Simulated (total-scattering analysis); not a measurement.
# S(Q) of liquid Zn₅₀S₂₅Se₂₅

The sample is liquid Zn₅₀S₂₅Se₂₅ at 1800 K, 800 atoms in a periodic box. The method: classical molecular dynamics, Stillinger-Weber II-VI potential (Zhou et al., Phys. Rev. B 88, 085309 (2013)). The density is 4.56 g/cm³, the mean pressure 2.5 GPa at fixed volume. All curves are averages over 8.4 ps. How it was made: 800 atoms placed at random at 4.56 g/cm³, melted at 2600 K for 8 ps, cooled at 50 K/ps. Whether it lies above its melting point isn't tested.

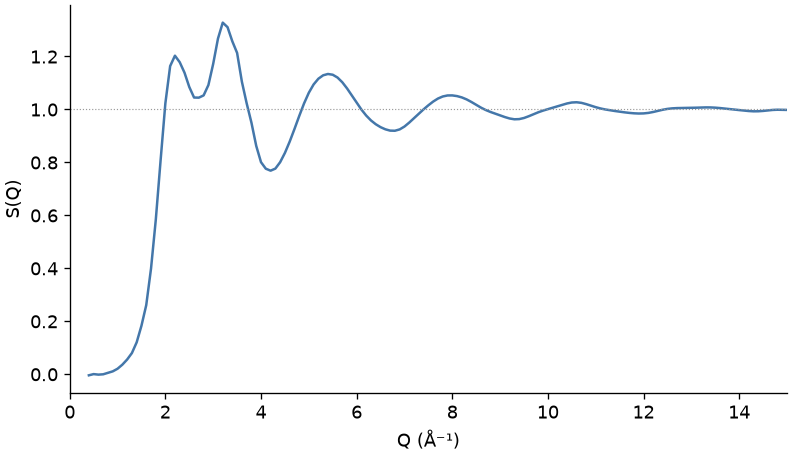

S(Q) has its highest peak at Q = 3.23 Å⁻¹, where it reaches about 1.3. The neutron curve nearly falls on the X-ray one that is drawn, because the pairs have nearly the same weights for both. A smaller peak comes before it, at 2.2 Å⁻¹. Another peak follows at 5.4 Å⁻¹.

Values given without a source come from calculations.

Run time: 2.1 min on 1 thread of Intel Xeon Platinum 8488C (Sapphire Rapids), shared host (LAMMPS, dynamics of 91800 steps in all, Zn2SeS, 800 atoms).
